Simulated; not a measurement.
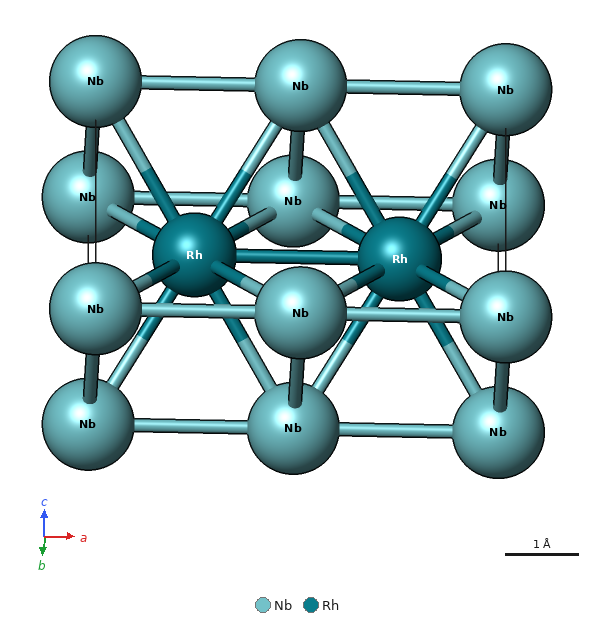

Fig. 1: The starting structure (ball-and-stick view of the cell of the calculation, seen at an oblique angle). An atom can appear more than once, as a periodic image.

Run report: NbRh, molecular dynamics (part 1 of 2)

The run: molecular dynamics of NbRh (P4/mmm, 4 atoms in the cell). Method and program: DFT, r2SCAN, PAW with the program's default frozen-core files, scalar-relativistic, no spin polarisation.

The structure derives from an entry of the Crystallography Open Database. It belongs to a series of runs on one base structure; here: 20 steps of 2.0 fs from 300 K.

Input file
```yaml
crystal:
  lattice:
    - [5.684, 0.0, 0.0]
    - [0.0, 2.842, 0.0]
    - [0.0, 0.0, 3.809]
  atoms:
    - { symbol: Nb, position: [0.0, 0.0, 0.0] }
    - { symbol: Nb, position: [0.5, 0.0, 0.0] }
    - { symbol: Rh, position: [0.25, 0.5, 0.5] }
    - { symbol: Rh, position: [0.75, 0.5, 0.5] }
kpoints:
  mp_grid: { grid: [4, 7, 5] }
scf:
  occupations: { method: fermi_dirac, width: 0.08 }
hamiltonian:
  xc: r2scan
  pseudopotentials: { kind: paw }
output:
  forces: true
  stress: true
md:
  timestep: 2.0
  n_steps: 20
  ensemble: nvt_langevin
  temperature: 300
  initial_velocities: maxwell_boltzmann
  seed: 561169
```

Run on 2 threads of Intel Xeon (Sapphire Rapids), 32 GiB of memory available, shared host.

Launched with:
```bash
dft run input.yaml --threads 2 --pin off --max-ram 4096MiB --backend cpu --events-out ev --progress --plain --runs-dir out
```

What the program printed
```
Warning: md: disabling space-group detection — thermal motion breaks the input geometry's symmetry, so no spatial operation reduces the k-mesh or symmetrises the density; time reversal is kept, so that k and −k are solved as one point where they differ and the mesh holds both, and exact exchange and, on two spinor components, a DFT+U term hold to it where the run has them: on two components no moment then forms, and a state that bears one, which a typed moment (crystal.atoms[].spin; refused beside efield: under a hybrid functional) reaches, can lie lower, under hf by electronvolts; crystal.symmetry.detect: false (a key that needs symmetry detection or time reversal refuses this as the deck is read) with time_reversal: false beside it drops time reversal too
Warning: output.stress: scf.convergence.dr2_threshold = 4e-9 eV (the default of an md: trajectory) is looser than the 4e-10 eV advised for a printed stress (1e-10 eV for each atom of the cell: 4). What an SCF threshold leaves in a stress goes as its square root, and in the free energy as the threshold itself, and one threshold admits the most on a small cell: of the crystals measured, under no hybrid functional and no lock of the moments, on runs that ended without the residual-converged pass, on stresses that held no estimate of that error, the worst erred by over 100 MPa in a component at 1e-7 eV an atom and by under 5 at 1e-10. Set scf.convergence.dr2_threshold to 4e-10 eV or tighter. The threshold is an SCF's pass mark: one that does not reach it within its budget of iterations ends unconverged, or closes short of it on a stop that the run arms, and scf.convergence.dr2_threshold's page says what that costs each kind of run
Engine: dft, x86_64-unknown-linux-gnu
Pseudopotentials: kind: paw
Pseudopotential: Nb, paw, valence charge 13, recommended cutoff 500 eV (meta_gga), Nb.paw
Pseudopotential: Rh, paw, valence charge 17, recommended cutoff 500 eV (meta_gga), Rh.paw
Functional definition: r2SCAN
  parameter k0 = 0.174
  parameter k1 = 0.065
  parameter a1 = 4.9479
  exchange = r2scan_x(k0 = k0, k1 = k1, a1 = a1)
  correlation = r2scan_c
Crystal: 4 atoms, lattice volume = 61.530 Å³
Basis set: ecut = 500 eV, 1551 PW (Γ), exchange–correlation on 180×96×120 points (64 copies of the dense FFT grid, shifted against one another)
Bands: 36, of which v1, the nominal top of the filled ones, is band 30 counted from 1 (29 counted from 0)
Symmetry: 1 space group operations
k-points: 71 of 140 (time reversal used)
Non-local potential: Nb, projectors of the file, l = 0: 3, l = 1: 2, l = 2: 2, l = 3: 1
Non-local potential: Rh, projectors of the file, l = 0: 3, l = 1: 2, l = 2: 2, l = 3: 1
PAW form: soft (Blöchl's): semilocal exchange-correlation on the pseudo side does not see the compensation charge
PAW frozen core: Nb, regenerated for the run's functional (the file was generated under x = pbe(κ = 0.804, μ = 0.2195149727645171), c = pbe(β = 0.06672455060314922))
PAW frozen core: Rh, regenerated for the run's functional (the file was generated under x = pbe(κ = 0.804, μ = 0.2195149727645171), c = pbe(β = 0.06672455060314922))
PAW one-centre angular grid: Nb, 590 points (default); XC on 160 Gauss nodes
PAW one-centre angular grid: Rh, 590 points (default); XC on 160 Gauss nodes
Initial density: superposition of atomic densities (neutral atoms: chi_scale 0, normalization atom), corrected by the library's trained network
Initial wavefunctions: pseudopotential atomic-orbital guess
Functional: x = r2scan, c = r2scan; τ floored in thin density (d = 2e-4 eV/Å³)
SCF iter   1: F=—  HF=-21959.641033 eV  |F-HF|=—  |Δ(HF+E_count)|=         —  Δρ=2.25e-2  dr2=5.73e-1  dr2_τ=6.98e-2  ethr=1.77e-3  ⟨swp⟩=5.2  Hψ=8644  notcnv=0
preconditioner: auto → Kerker (q_TF=auto, 2.717 Å⁻¹)  [metal: Δε(μ)=0.020 eV  Ē_g=5.048 eV  σ=0.080 eV  W_gap=0.06  n_scr=16 (ndim 8)  ℏωp=25.0 eV  f_vac=0.000  D(μ)=3.71/eV (n_scr^D=38)]
SCF iter   2: F=—  HF=-21959.579724 eV  |F-HF|=—  |Δ(HF+E_count)|=   6.13e-2  Δρ=1.13e-2  dr2=5.14e-2  dr2_τ=3.34e-2  ethr=9.55e-4  ⟨swp⟩=2.0  Hψ=3477  notcnv=0  defer=1
SCF iter   3: F=—  HF=-21959.581750 eV  |F-HF|=—  |Δ(HF+E_count)|=   2.03e-3  Δρ=5.08e-3  dr2=9.40e-3  dr2_τ=3.29e-4  ethr=8.56e-5  ⟨swp⟩=2.0  Hψ=3419  notcnv=0  defer=1
SCF iter   4: F=—  HF=-21959.581793 eV  |F-HF|=—  |Δ(HF+E_count)|=   4.30e-5  Δρ=9.44e-4  dr2=3.09e-4  dr2_τ=3.90e-5  ethr=1.57e-5  ⟨swp⟩=2.5  Hψ=4259  notcnv=0  defer=1
SCF iter   5: F=—  HF=-21959.581909 eV  |F-HF|=—  |Δ(HF+E_count)|=   1.15e-4  Δρ=3.41e-4  dr2=1.25e-4  dr2_τ=1.06e-5  ethr=5.15e-7  ⟨swp⟩=2.3  Hψ=4596  notcnv=0  defer=1
SCF iter   6: F=—  HF=-21959.581908 eV  |F-HF|=—  |Δ(HF+E_count)|=   9.10e-7  Δρ=5.71e-5  dr2=2.27e-6  dr2_τ=2.01e-7  ethr=2.09e-7  ⟨swp⟩=2.1  Hψ=3178  notcnv=0  defer=1
SCF iter   7: F=—  HF=-21959.581904 eV  |F-HF|=—  |Δ(HF+E_count)|=   3.82e-6  Δρ=4.78e-5  dr2=2.40e-6  dr2_τ=1.83e-7  ethr=3.79e-9  ⟨swp⟩=2.0  Hψ=3738  notcnv=0  defer=1
SCF iter   8: F=—  HF=-21959.581904 eV  |F-HF|=—  |Δ(HF+E_count)|=   1.95e-7  Δρ=7.72e-6  dr2=4.39e-8  dr2_τ=5.31e-9  ethr=3.79e-9  ⟨swp⟩=2.0  Hψ=2900  notcnv=0  defer=1
SCF iter   9: F=—  HF=-21959.581904 eV  |F-HF|=—  |Δ(HF+E_count)|=   9.67e-9  Δρ=2.08e-6  dr2=4.13e-9  dr2_τ=1.73e-10  ethr=7.31e-11  ⟨swp⟩=2.1  Hψ=3509  notcnv=0  defer=1
SCF iter  10: F=-21959.581904 eV  HF=-21959.581904 eV  |F-HF|=1.48e-9  |Δ(HF+E_count)|=  6.55e-10  Δρ=1.01e-6  dr2=1.79e-9  dr2_τ=1.88e-10  ethr=6.67e-12  ⟨swp⟩=4.0  Hψ=8140  notcnv=0
SCF 1 converged in 10 iterations: F = -21959.581904 eV  dr2 = 1.79e-9
  greatest PAW one-centre occupation: 1.000 electrons in one spin orbital (limit 2), on the Nb atom at site 1 (counted from 0), in its partial waves of l = 0
md step     0: t =     0.00 fs  T =   225.0 K  F+E_penalty+E_count = -21959.58190378 eV  E_kin = 0.116334 eV  P_inst = 4.4744 GPa  (10 SCF iters)
Initial density: handed on by an earlier stage of this run
Initial wavefunctions: those handed on with the density
iter 1 solved again at ethr=7.40e-7 eV; its pass at ethr=3.10e-3 eV (dr2=4.44e-4 eV) is discarded
SCF iter   1: F=—  HF=-21959.576373 eV  |F-HF|=—  |Δ(HF+E_count)|=         —  Δρ=1.09e-3  dr2=2.89e-4  dr2_τ=1.05e-2  ethr=7.40e-7  ⟨swp⟩=3.0  Hψ=12465  notcnv=0
preconditioner: auto → Kerker (q_TF=auto, 2.717 Å⁻¹)  [metal: Δε(μ)=0.045 eV  Ē_g=4.909 eV  σ=0.080 eV  W_gap=0.14  n_scr=16 (ndim 8)  ℏωp=25.0 eV  f_vac=0.000  D(μ)=4.08/eV (n_scr^D=40)]
SCF iter   2: F=—  HF=-21959.581475 eV  |F-HF|=—  |Δ(HF+E_count)|=   5.10e-3  Δρ=6.08e-4  dr2=8.54e-5  dr2_τ=9.77e-6  ethr=4.81e-7  ⟨swp⟩=2.0  Hψ=4756  notcnv=0
SCF iter   3: F=—  HF=-21959.581508 eV  |F-HF|=—  |Δ(HF+E_count)|=   3.30e-5  Δρ=3.02e-4  dr2=2.35e-5  dr2_τ=4.17e-6  ethr=1.42e-7  ⟨swp⟩=2.1  Hψ=4162  notcnv=0
SCF iter   4: F=—  HF=-21959.581519 eV  |F-HF|=—  |Δ(HF+E_count)|=   1.12e-5  Δρ=5.01e-5  dr2=1.02e-6  dr2_τ=1.07e-7  ethr=3.91e-8  ⟨swp⟩=2.1  Hψ=4085  notcnv=0
SCF iter   5: F=—  HF=-21959.581517 eV  |F-HF|=—  |Δ(HF+E_count)|=   2.42e-6  Δρ=2.78e-5  dr2=8.64e-7  dr2_τ=9.08e-8  ethr=1.70e-9  ⟨swp⟩=2.0  Hψ=4421  notcnv=0
SCF iter   6: F=—  HF=-21959.581517 eV  |F-HF|=—  |Δ(HF+E_count)|=   3.04e-8  Δρ=1.27e-5  dr2=4.50e-8  dr2_τ=7.37e-9  ethr=1.44e-9  ⟨swp⟩=2.1  Hψ=3040  notcnv=0
SCF iter   7: F=—  HF=-21959.581517 eV  |F-HF|=—  |Δ(HF+E_count)|=   1.57e-8  Δρ=6.22e-6  dr2=4.40e-8  dr2_τ=4.06e-9  ethr=7.50e-11  ⟨swp⟩=2.0  Hψ=3567  notcnv=0
SCF iter   8: F=-21959.581517 eV  HF=-21959.581517 eV  |F-HF|=1.60e-10  |Δ(HF+E_count)|=   3.42e-9  Δρ=2.15e-6  dr2=1.75e-9  dr2_τ=1.91e-10  ethr=6.67e-12  ⟨swp⟩=3.0  Hψ=9366  notcnv=0
SCF 2 converged in 8 iterations: F = -21959.581517 eV  dr2 = 1.75e-9
md step     1: t =     2.00 fs  T =   218.2 K  F+E_penalty+E_count = -21959.58151676 eV  E_kin = 0.112816 eV  P_inst = 4.4725 GPa  (8 SCF iters)
[... from here on the SCF iterations and repeated set-up lines of each step are left out, up to the last step ...]
SCF 3 converged in 8 iterations: F = -21959.580294 eV  dr2 = 2.03e-9
md step     2: t =     4.00 fs  T =   241.9 K  F+E_penalty+E_count = -21959.58029377 eV  E_kin = 0.125085 eV  P_inst = 4.5072 GPa  (8 SCF iters)
SCF 4 converged in 9 iterations: F = -21959.578080 eV  dr2 = 1.93e-9
md step     3: t =     6.00 fs  T =   259.7 K  F+E_penalty+E_count = -21959.57808044 eV  E_kin = 0.134287 eV  P_inst = 4.5472 GPa  (9 SCF iters)
SCF 5 converged in 9 iterations: F = -21959.574827 eV  dr2 = 3.05e-9
md step     4: t =     8.00 fs  T =   274.9 K  F+E_penalty+E_count = -21959.57482652 eV  E_kin = 0.142146 eV  P_inst = 4.5956 GPa  (9 SCF iters)
SCF 6 converged in 6 iterations: F = -21959.570572 eV  dr2 = 9.69e-10
md step     5: t =    10.00 fs  T =   289.3 K  F+E_penalty+E_count = -21959.57057161 eV  E_kin = 0.149568 eV  P_inst = 4.6529 GPa  (6 SCF iters)
SCF 7 converged in 6 iterations: F = -21959.565401 eV  dr2 = 1.36e-9
md step     6: t =    12.00 fs  T =   264.5 K  F+E_penalty+E_count = -21959.56540103 eV  E_kin = 0.136761 eV  P_inst = 4.6836 GPa  (6 SCF iters)
SCF 8 converged in 7 iterations: F = -21959.559307 eV  dr2 = 1.11e-9
md step     7: t =    14.00 fs  T =   237.2 K  F+E_penalty+E_count = -21959.55930661 eV  E_kin = 0.122661 eV  P_inst = 4.7211 GPa  (7 SCF iters)
SCF 9 converged in 6 iterations: F = -21959.552246 eV  dr2 = 1.46e-9
md step     8: t =    16.00 fs  T =   227.6 K  F+E_penalty+E_count = -21959.55224566 eV  E_kin = 0.117674 eV  P_inst = 4.7839 GPa  (6 SCF iters)
SCF 10 converged in 6 iterations: F = -21959.545074 eV  dr2 = 2.15e-9
md step     9: t =    18.00 fs  T =   156.9 K  F+E_penalty+E_count = -21959.54507397 eV  E_kin = 0.081146 eV  P_inst = 4.7925 GPa  (6 SCF iters)
SCF 11 converged in 10 iterations: F = -21959.537907 eV  dr2 = 1.53e-9
md step    10: t =    20.00 fs  T =   160.7 K  F+E_penalty+E_count = -21959.53790722 eV  E_kin = 0.083066 eV  P_inst = 4.8684 GPa  (10 SCF iters)
SCF 12 converged in 6 iterations: F = -21959.529889 eV  dr2 = 2.63e-9
md step    11: t =    22.00 fs  T =   172.3 K  F+E_penalty+E_count = -21959.52988868 eV  E_kin = 0.089095 eV  P_inst = 4.9607 GPa  (6 SCF iters)
SCF 13 converged in 7 iterations: F = -21959.521288 eV  dr2 = 4.16e-10
md step    12: t =    24.00 fs  T =   174.2 K  F+E_penalty+E_count = -21959.52128840 eV  E_kin = 0.090060 eV  P_inst = 5.0510 GPa  (7 SCF iters)
SCF 14 converged in 6 iterations: F = -21959.513372 eV  dr2 = 3.29e-9
md step    13: t =    26.00 fs  T =   157.1 K  F+E_penalty+E_count = -21959.51337190 eV  E_kin = 0.081252 eV  P_inst = 5.1189 GPa  (6 SCF iters)
SCF 15 converged in 5 iterations: F = -21959.506920 eV  dr2 = 2.07e-9
md step    14: t =    28.00 fs  T =   135.1 K  F+E_penalty+E_count = -21959.50692017 eV  E_kin = 0.069876 eV  P_inst = 5.1694 GPa  (5 SCF iters)
SCF 16 converged in 6 iterations: F = -21959.501622 eV  dr2 = 1.30e-9
md step    15: t =    30.00 fs  T =   101.2 K  F+E_penalty+E_count = -21959.50162162 eV  E_kin = 0.052348 eV  P_inst = 5.1980 GPa  (6 SCF iters)
SCF 17 converged in 6 iterations: F = -21959.496857 eV  dr2 = 4.45e-10
md step    16: t =    32.00 fs  T =    80.4 K  F+E_penalty+E_count = -21959.49685692 eV  E_kin = 0.041556 eV  P_inst = 5.2326 GPa  (6 SCF iters)
SCF 18 converged in 6 iterations: F = -21959.492320 eV  dr2 = 2.41e-9
md step    17: t =    34.00 fs  T =    92.4 K  F+E_penalty+E_count = -21959.49232026 eV  E_kin = 0.047774 eV  P_inst = 5.2953 GPa  (6 SCF iters)
SCF 19 converged in 6 iterations: F = -21959.488917 eV  dr2 = 7.70e-10
md step    18: t =    36.00 fs  T =    70.8 K  F+E_penalty+E_count = -21959.48891720 eV  E_kin = 0.036586 eV  P_inst = 5.3169 GPa  (6 SCF iters)
SCF 20 converged in 6 iterations: F = -21959.487384 eV  dr2 = 2.31e-9
md step    19: t =    38.00 fs  T =    55.5 K  F+E_penalty+E_count = -21959.48738369 eV  E_kin = 0.028707 eV  P_inst = 5.3245 GPa  (6 SCF iters)
iter 1 solved again at ethr=3.94e-7 eV; its pass at ethr=3.10e-3 eV (dr2=2.36e-4 eV) is discarded
SCF iter   1: F=—  HF=-21959.485689 eV  |F-HF|=—  |Δ(HF+E_count)|=         —  Δρ=5.18e-4  dr2=2.05e-4  dr2_τ=2.45e-3  ethr=3.94e-7  ⟨swp⟩=3.0  Hψ=11660  notcnv=0
preconditioner: auto → Kerker (q_TF=auto, 2.717 Å⁻¹)  [metal: Δε(μ)=0.028 eV  Ē_g=4.925 eV  σ=0.080 eV  W_gap=0.09  n_scr=16 (ndim 8)  ℏωp=25.0 eV  f_vac=0.000  D(μ)=4.22/eV (n_scr^D=44)]
SCF iter   2: F=—  HF=-21959.486930 eV  |F-HF|=—  |Δ(HF+E_count)|=   1.24e-3  Δρ=2.98e-4  dr2=4.77e-5  dr2_τ=3.00e-6  ethr=3.41e-7  ⟨swp⟩=2.0  Hψ=4723  notcnv=0
SCF iter   3: F=—  HF=-21959.486937 eV  |F-HF|=—  |Δ(HF+E_count)|=   6.91e-6  Δρ=1.12e-4  dr2=1.28e-5  dr2_τ=1.17e-6  ethr=7.94e-8  ⟨swp⟩=2.5  Hψ=4303  notcnv=0
SCF iter   4: F=—  HF=-21959.486937 eV  |F-HF|=—  |Δ(HF+E_count)|=   1.16e-7  Δρ=4.86e-5  dr2=2.05e-6  dr2_τ=2.53e-7  ethr=2.13e-8  ⟨swp⟩=2.4  Hψ=3711  notcnv=0
SCF iter   5: F=—  HF=-21959.486930 eV  |F-HF|=—  |Δ(HF+E_count)|=   6.87e-6  Δρ=2.19e-5  dr2=6.36e-7  dr2_τ=4.39e-8  ethr=3.41e-9  ⟨swp⟩=2.1  Hψ=3369  notcnv=0
SCF iter   6: F=—  HF=-21959.486930 eV  |F-HF|=—  |Δ(HF+E_count)|=   1.61e-8  Δρ=1.20e-5  dr2=1.16e-7  dr2_τ=6.59e-9  ethr=1.06e-9  ⟨swp⟩=1.2  Hψ=2574  notcnv=0
SCF iter   7: F=—  HF=-21959.486930 eV  |F-HF|=—  |Δ(HF+E_count)|=   8.15e-9  Δρ=6.88e-6  dr2=2.76e-8  dr2_τ=1.68e-9  ethr=1.93e-10  ⟨swp⟩=1.6  Hψ=2661  notcnv=0
SCF iter   8: F=—  HF=-21959.486930 eV  |F-HF|=—  |Δ(HF+E_count)|=   1.42e-9  Δρ=2.67e-6  dr2=4.75e-9  dr2_τ=2.44e-10  ethr=4.61e-11  ⟨swp⟩=2.1  Hψ=2996  notcnv=0
SCF iter   9: F=-21959.486930 eV  HF=-21959.486930 eV  |F-HF|=5.89e-10  |Δ(HF+E_count)|=  1.24e-10  Δρ=1.57e-6  dr2=1.66e-9  dr2_τ=9.86e-11  ethr=6.67e-12  ⟨swp⟩=4.0  Hψ=7868  notcnv=0
SCF 21 converged in 9 iterations: F = -21959.486930 eV  dr2 = 1.66e-9
md step    20: t =    40.00 fs  T =    62.8 K  F+E_penalty+E_count = -21959.48693038 eV  E_kin = 0.032456 eV  P_inst = 5.3408 GPa  (9 SCF iters)
iter 1 solved again at ethr=2.76e-12 eV; its pass at ethr=3.10e-3 eV (dr2=1.66e-9 eV) is discarded
SCF iter   1: F=—  HF=-21959.486930 eV  |F-HF|=—  |Δ(HF+E_count)|=         —  Δρ=1.57e-6  dr2=1.65e-9  dr2_τ=9.86e-11  ethr=2.76e-12  ⟨swp⟩=1.0  Hψ=9251  notcnv=0
preconditioner: auto → Kerker (q_TF=auto, 2.717 Å⁻¹)  [metal: Δε(μ)=0.026 eV  Ē_g=4.925 eV  σ=0.080 eV  W_gap=0.08  n_scr=16 (ndim 8)  ℏωp=25.0 eV  f_vac=0.000  D(μ)=4.22/eV (n_scr^D=44)]
SCF iter   2: F=-21959.486930 eV  HF=-21959.486930 eV  |F-HF|=3.35e-10  |Δ(HF+E_count)|=  2.18e-11  Δρ=9.45e-7  dr2=8.05e-10  dr2_τ=6.42e-11  ethr=2.76e-12  ⟨swp⟩=3.0  Hψ=7140  notcnv=0
SCF 22 converged in 2 iterations: F = -21959.486930 eV  dr2 = 8.05e-10
```

The run behind this (4 atoms in its input) took 3.5 min of wall time on 2 threads of Intel Xeon Platinum 8488C (Sapphire Rapids). The machine was shared, so the time is rough. The program was a development build.
